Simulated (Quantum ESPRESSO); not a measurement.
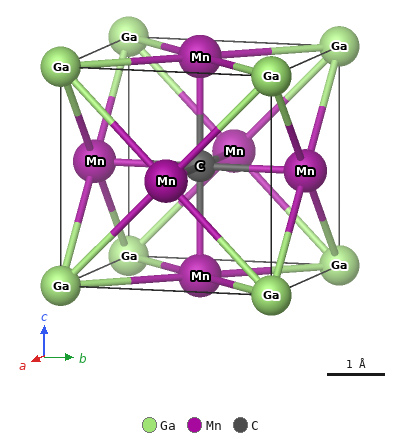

*The input geometry (ball-and-stick view of the cell of the calculation, seen slightly off an axis). An atom can appear more than once, as a periodic image.*

Band-structure run, with input and output: Mn₃GaC (part 1 of 2)

- system: Mn₃GaC (5 atoms in the cell)
- method: Kohn-Sham DFT of a periodic cell, r2SCAN, SG15 PBE 1.2, spin-polarised (Quantum ESPRESSO 7.5)

The structure derives from an entry of the Crystallography Open Database.

Input file
```
&CONTROL
  calculation = 'scf'
  prefix = 'pwscf'
  outdir = './tmp'
  pseudo_dir = './pseudo'
  tprnfor = .true.
  disk_io = 'low'
/
&SYSTEM
  ibrav = 0
  nat = 5
  ntyp = 3
  ecutwfc = 88
  nbnd = 45
  input_dft = 'r2scan'
  occupations = 'smearing'
  smearing = 'fd'
  degauss = 0.00367493
  nspin = 2
  starting_magnetization(1) = 0
  starting_magnetization(2) = 0.2667
  starting_magnetization(3) = 0
  nosym = .true.
/
&ELECTRONS
  conv_thr = 1d-08
  electron_maxstep = 120
  mixing_beta = 0.3
/
ATOMIC_SPECIES
Ga    69.7230 Ga_ONCV_PBE-1.2.upf
Mn    54.9380 Mn_ONCV_PBE-1.2.upf
C     12.0110 C_ONCV_PBE-1.2.upf
CELL_PARAMETERS angstrom
   3.8960000000    0.0000000000    0.0000000000
   0.0000000000    3.8960000000    0.0000000000
   0.0000000000    0.0000000000    3.8960000000
ATOMIC_POSITIONS crystal
Ga     0.0000000000    0.0000000000    0.0000000000
Mn     0.5000000000    0.5000000000    0.0000000000
Mn     0.5000000000    0.0000000000    0.5000000000
Mn     0.0000000000    0.5000000000    0.5000000000
C      0.5000000000    0.5000000000    0.5000000000
K_POINTS automatic
5 5 5 0 0 0
```

File bands.in
```
&CONTROL
  calculation = 'bands'
  prefix = 'pwscf'
  outdir = './tmp'
  pseudo_dir = './pseudo'
  disk_io = 'low'
  verbosity = 'high'
/
&SYSTEM
  ibrav = 0
  nat = 5
  ntyp = 3
  ecutwfc = 88
  nbnd = 45
  input_dft = 'r2scan'
  occupations = 'smearing'
  smearing = 'fd'
  degauss = 0.00367493
  nspin = 2
  starting_magnetization(1) = 0
  starting_magnetization(2) = 0.2667
  starting_magnetization(3) = 0
  nosym = .true.
/
&ELECTRONS
  conv_thr = 1d-08
  electron_maxstep = 120
  mixing_beta = 0.3
  diago_full_acc = .true.
  startingwfc = 'random'
/
ATOMIC_SPECIES
Ga    69.7230 Ga_ONCV_PBE-1.2.upf
Mn    54.9380 Mn_ONCV_PBE-1.2.upf
C     12.0110 C_ONCV_PBE-1.2.upf
CELL_PARAMETERS angstrom
   3.8960000000    0.0000000000    0.0000000000
   0.0000000000    3.8960000000    0.0000000000
   0.0000000000    0.0000000000    3.8960000000
ATOMIC_POSITIONS crystal
Ga     0.0000000000    0.0000000000    0.0000000000
Mn     0.5000000000    0.5000000000    0.0000000000
Mn     0.5000000000    0.0000000000    0.5000000000
Mn     0.0000000000    0.5000000000    0.5000000000
C      0.5000000000    0.5000000000    0.5000000000
K_POINTS crystal
60
 0.0000000000  0.0000000000  0.0000000000 1
 0.0000000000  0.0714285714  0.0000000000 1
 0.0000000000  0.1428571429  0.0000000000 1
 0.0000000000  0.2142857143  0.0000000000 1
 0.0000000000  0.2857142857  0.0000000000 1
 0.0000000000  0.3571428571  0.0000000000 1
 0.0000000000  0.4285714286  0.0000000000 1
 0.0000000000  0.5000000000  0.0000000000 1
 0.0714285714  0.5000000000  0.0000000000 1
 0.1428571429  0.5000000000  0.0000000000 1
 0.2142857143  0.5000000000  0.0000000000 1
 0.2857142857  0.5000000000  0.0000000000 1
 0.3571428571  0.5000000000  0.0000000000 1
 0.4285714286  0.5000000000  0.0000000000 1
 0.5000000000  0.5000000000  0.0000000000 1
 0.4545454545  0.4545454545  0.0000000000 1
 0.4090909091  0.4090909091  0.0000000000 1
 0.3636363636  0.3636363636  0.0000000000 1
 0.3181818182  0.3181818182  0.0000000000 1
 0.2727272727  0.2727272727  0.0000000000 1
 0.2272727273  0.2272727273  0.0000000000 1
 0.1818181818  0.1818181818  0.0000000000 1
 0.1363636364  0.1363636364  0.0000000000 1
 0.0909090909  0.0909090909  0.0000000000 1
 0.0454545455  0.0454545455  0.0000000000 1
 0.0000000000  0.0000000000  0.0000000000 1
 0.0357142857  0.0357142857  0.0357142857 1
 0.0714285714  0.0714285714  0.0714285714 1
 0.1071428571  0.1071428571  0.1071428571 1
 0.1428571429  0.1428571429  0.1428571429 1
 0.1785714286  0.1785714286  0.1785714286 1
 0.2142857143  0.2142857143  0.2142857143 1
 0.2500000000  0.2500000000  0.2500000000 1
 0.2857142857  0.2857142857  0.2857142857 1
 0.3214285714  0.3214285714  0.3214285714 1
 0.3571428571  0.3571428571  0.3571428571 1
 0.3928571429  0.3928571429  0.3928571429 1
 0.4285714286  0.4285714286  0.4285714286 1
 0.4642857143  0.4642857143  0.4642857143 1
 0.5000000000  0.5000000000  0.5000000000 1
 0.4545454545  0.5000000000  0.4545454545 1
 0.4090909091  0.5000000000  0.4090909091 1
 0.3636363636  0.5000000000  0.3636363636 1
 0.3181818182  0.5000000000  0.3181818182 1
 0.2727272727  0.5000000000  0.2727272727 1
 0.2272727273  0.5000000000  0.2272727273 1
 0.1818181818  0.5000000000  0.1818181818 1
 0.1363636364  0.5000000000  0.1363636364 1
 0.0909090909  0.5000000000  0.0909090909 1
 0.0454545455  0.5000000000  0.0454545455 1
 0.0000000000  0.5000000000  0.0000000000 1
 0.5000000000  0.5000000000  0.0000000000 1
 0.5000000000  0.5000000000  0.0625000000 1
 0.5000000000  0.5000000000  0.1250000000 1
 0.5000000000  0.5000000000  0.1875000000 1
 0.5000000000  0.5000000000  0.2500000000 1
 0.5000000000  0.5000000000  0.3125000000 1
 0.5000000000  0.5000000000  0.3750000000 1
 0.5000000000  0.5000000000  0.4375000000 1
 0.5000000000  0.5000000000  0.5000000000 1
```

Machine: 2 threads of AMD EPYC (Zen 3), 192 GiB of memory available, shared host.

Launch command:
```bash
OMP_NUM_THREADS=1 mpirun -n 2 pw.x -nk 2 -in pw.in > pw.out
OMP_NUM_THREADS=1 mpirun -n 2 pw.x -nk 2 -in bands.in > bands.out
```

Log
```
This program is part of the open-source Quantum ESPRESSO suite
     for quantum simulation of materials; please cite
         "P. Giannozzi et al., J. Phys.:Condens. Matter 21 395502 (2009);
         "P. Giannozzi et al., J. Phys.:Condens. Matter 29 465901 (2017);
         "P. Giannozzi et al., J. Chem. Phys. 152 154105 (2020);
          URL
     in publications or presentations arising from this work. More details at

     IMPORTANT: XC functional enforced from input :
     Exchange-correlation= R2SCAN
                           (   0   0   0   0   0 497 498)
     Any further DFT definition will be discarded
     Please, verify this is what you really want

     K-points division:     npool     =       2
     Subspace diagonalization in iterative solution of the eigenvalue problem:
     a serial algorithm will be used

     G-vector sticks info
     --------------------
     sticks:   dense  smooth     PW     G-vecs:    dense   smooth      PW
     Sum        1513    1513    429                44395    44395    6667

     Using Slab Decomposition

     bravais-lattice index     =            0
     lattice parameter (alat)  =       7.3624  a.u.
     unit-cell volume          =     399.0740 (a.u.)^3
     number of atoms/cell      =            5
     number of atomic types    =            3
     number of electrons       =        62.00
     number of Kohn-Sham states=           45
     kinetic-energy cutoff     =      88.0000  Ry
     charge density cutoff     =     352.0000  Ry
     scf convergence threshold =      1.0E-08
     mixing beta               =       0.3000
     number of iterations used =            8  plain     mixing
     Exchange-correlation= R2SCAN
                           (   0   0   0   0   0 497 498)

     celldm(1)=   7.362373  celldm(2)=   0.000000  celldm(3)=   0.000000
     celldm(4)=   0.000000  celldm(5)=   0.000000  celldm(6)=   0.000000

     crystal axes: (cart. coord. in units of alat)
               a(1) = (   1.000000   0.000000   0.000000 )
               a(2) = (   0.000000   1.000000   0.000000 )
               a(3) = (   0.000000   0.000000   1.000000 )

     reciprocal axes: (cart. coord. in units 2 pi/alat)
               b(1) = (  1.000000  0.000000  0.000000 )
               b(2) = (  0.000000  1.000000  0.000000 )
               b(3) = (  0.000000  0.000000  1.000000 )

     PseudoPot. # 1 for Ga read from file:
     Ga_ONCV_PBE-1.2.upf
     Pseudo is Norm-conserving, Zval = 13.0
     Generated using ONCVPSP code by D. R. Hamann
     Using radial grid of  602 points,  6 beta functions with:
                l(1) =   0
                l(2) =   0
                l(3) =   1
                l(4) =   1
                l(5) =   2
                l(6) =   2

     PseudoPot. # 2 for Mn read from file:
     Mn_ONCV_PBE-1.2.upf
     Pseudo is Norm-conserving, Zval = 15.0
     Generated using ONCVPSP code by D. R. Hamann
     Using radial grid of  602 points,  6 beta functions with:
                l(1) =   0
                l(2) =   0
                l(3) =   1
                l(4) =   1
                l(5) =   2
                l(6) =   2

     PseudoPot. # 3 for C  read from file:
     C_ONCV_PBE-1.2.upf
     Pseudo is Norm-conserving, Zval =  4.0
     Generated using ONCVPSP code by D. R. Hamann
     Using radial grid of  602 points,  4 beta functions with:
                l(1) =   0
                l(2) =   0
                l(3) =   1
                l(4) =   1

     atomic species   valence    mass     pseudopotential
     Ga               13.00    69.72300     Ga( 1.00)
     Mn               15.00    54.93800     Mn( 1.00)
     C                 4.00    12.01100     C ( 1.00)

     Starting magnetic structure
     atomic species   magnetization
     Ga              0.000
     Mn              0.267
     C               0.000

     No symmetry found

   Cartesian axes

     site n.     atom                  positions (alat units)
         1        Ga     tau(   1) = (   0.0000000   0.0000000   0.0000000  )
         2        Mn     tau(   2) = (   0.5000000   0.5000000   0.0000000  )
         3        Mn     tau(   3) = (   0.5000000   0.0000000   0.5000000  )
         4        Mn     tau(   4) = (   0.0000000   0.5000000   0.5000000  )
         5        C      tau(   5) = (   0.5000000   0.5000000   0.5000000  )

     number of k points=    63  Fermi-Dirac smearing, width (Ry)=  0.0037
                       cart. coord. in units 2pi/alat
        k(    1) = (   0.0000000   0.0000000   0.0000000), wk =   0.0080000
        k(    2) = (   0.0000000   0.0000000   0.2000000), wk =   0.0160000
        k(    3) = (   0.0000000   0.0000000   0.4000000), wk =   0.0160000
        k(    4) = (   0.0000000   0.2000000   0.0000000), wk =   0.0160000
        k(    5) = (   0.0000000   0.2000000   0.2000000), wk =   0.0160000
        k(    6) = (   0.0000000   0.2000000   0.4000000), wk =   0.0160000
        k(    7) = (   0.0000000   0.2000000  -0.4000000), wk =   0.0160000
        k(    8) = (   0.0000000   0.2000000  -0.2000000), wk =   0.0160000
        k(    9) = (   0.0000000   0.4000000   0.0000000), wk =   0.0160000
        k(   10) = (   0.0000000   0.4000000   0.2000000), wk =   0.0160000
        k(   11) = (   0.0000000   0.4000000   0.4000000), wk =   0.0160000
        k(   12) = (   0.0000000   0.4000000  -0.4000000), wk =   0.0160000
        k(   13) = (   0.0000000   0.4000000  -0.2000000), wk =   0.0160000
        k(   14) = (   0.2000000   0.0000000   0.0000000), wk =   0.0160000
        k(   15) = (   0.2000000   0.0000000   0.2000000), wk =   0.0160000
        k(   16) = (   0.2000000   0.0000000   0.4000000), wk =   0.0160000
        k(   17) = (   0.2000000   0.0000000  -0.4000000), wk =   0.0160000
        k(   18) = (   0.2000000   0.0000000  -0.2000000), wk =   0.0160000
        k(   19) = (   0.2000000   0.2000000   0.0000000), wk =   0.0160000
        k(   20) = (   0.2000000   0.2000000   0.2000000), wk =   0.0160000
        k(   21) = (   0.2000000   0.2000000   0.4000000), wk =   0.0160000
        k(   22) = (   0.2000000   0.2000000  -0.4000000), wk =   0.0160000
        k(   23) = (   0.2000000   0.2000000  -0.2000000), wk =   0.0160000
        k(   24) = (   0.2000000   0.4000000   0.0000000), wk =   0.0160000
        k(   25) = (   0.2000000   0.4000000   0.2000000), wk =   0.0160000
        k(   26) = (   0.2000000   0.4000000   0.4000000), wk =   0.0160000
        k(   27) = (   0.2000000   0.4000000  -0.4000000), wk =   0.0160000
        k(   28) = (   0.2000000   0.4000000  -0.2000000), wk =   0.0160000
        k(   29) = (   0.2000000  -0.4000000   0.0000000), wk =   0.0160000
        k(   30) = (   0.2000000  -0.4000000   0.2000000), wk =   0.0160000
        k(   31) = (   0.2000000  -0.4000000   0.4000000), wk =   0.0160000
        k(   32) = (   0.2000000  -0.4000000  -0.4000000), wk =   0.0160000
        k(   33) = (   0.2000000  -0.4000000  -0.2000000), wk =   0.0160000
        k(   34) = (   0.2000000  -0.2000000   0.0000000), wk =   0.0160000
        k(   35) = (   0.2000000  -0.2000000   0.2000000), wk =   0.0160000
        k(   36) = (   0.2000000  -0.2000000   0.4000000), wk =   0.0160000
        k(   37) = (   0.2000000  -0.2000000  -0.4000000), wk =   0.0160000
        k(   38) = (   0.2000000  -0.2000000  -0.2000000), wk =   0.0160000
        k(   39) = (   0.4000000   0.0000000   0.0000000), wk =   0.0160000
        k(   40) = (   0.4000000   0.0000000   0.2000000), wk =   0.0160000
        k(   41) = (   0.4000000   0.0000000   0.4000000), wk =   0.0160000
        k(   42) = (   0.4000000   0.0000000  -0.4000000), wk =   0.0160000
        k(   43) = (   0.4000000   0.0000000  -0.2000000), wk =   0.0160000
        k(   44) = (   0.4000000   0.2000000   0.0000000), wk =   0.0160000
        k(   45) = (   0.4000000   0.2000000   0.2000000), wk =   0.0160000
        k(   46) = (   0.4000000   0.2000000   0.4000000), wk =   0.0160000
        k(   47) = (   0.4000000   0.2000000  -0.4000000), wk =   0.0160000
        k(   48) = (   0.4000000   0.2000000  -0.2000000), wk =   0.0160000
        k(   49) = (   0.4000000   0.4000000   0.0000000), wk =   0.0160000
        k(   50) = (   0.4000000   0.4000000   0.2000000), wk =   0.0160000
        k(   51) = (   0.4000000   0.4000000   0.4000000), wk =   0.0160000
        k(   52) = (   0.4000000   0.4000000  -0.4000000), wk =   0.0160000
        k(   53) = (   0.4000000   0.4000000  -0.2000000), wk =   0.0160000
```

The r2SCAN band structure behind this (5 atoms in its input) needed 39 min on 2 MPI ranks of AMD EPYC 7R43 (Zen 3). The machine was shared with other jobs, which can slow a run.
